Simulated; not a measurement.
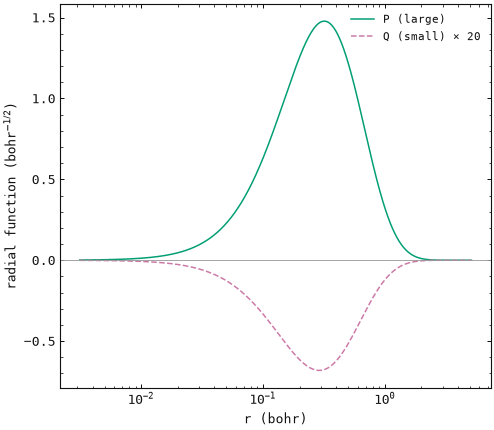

The sulfur ion S³⁺ in the configuration [He] 2s2 2p5 3s2 3p2 (2p1/2: 2, 2p3/2: 3, 3p1/2: 2). The calculation used the in-house radial solver at this level: Dirac Kohn-Sham, relativistic LDA (MacDonald-Vosko exchange, VWN5 correlation), spin-unpolarised, spherical densities, finite nucleus.

The plot shows the large and small radial components of the 2p3/2 spinor.

> What does the plot show?

The spinor has κ = −2: the large component has l = 1 and 0 radial nodes, the small one has l = 2. The small component carries 0.049 % of the norm; ⟨r⟩ = 0.428 bohr and the eigenvalue is −222.6 eV.

The run behind this took 0.08 s of wall time on one thread (processor not recorded).
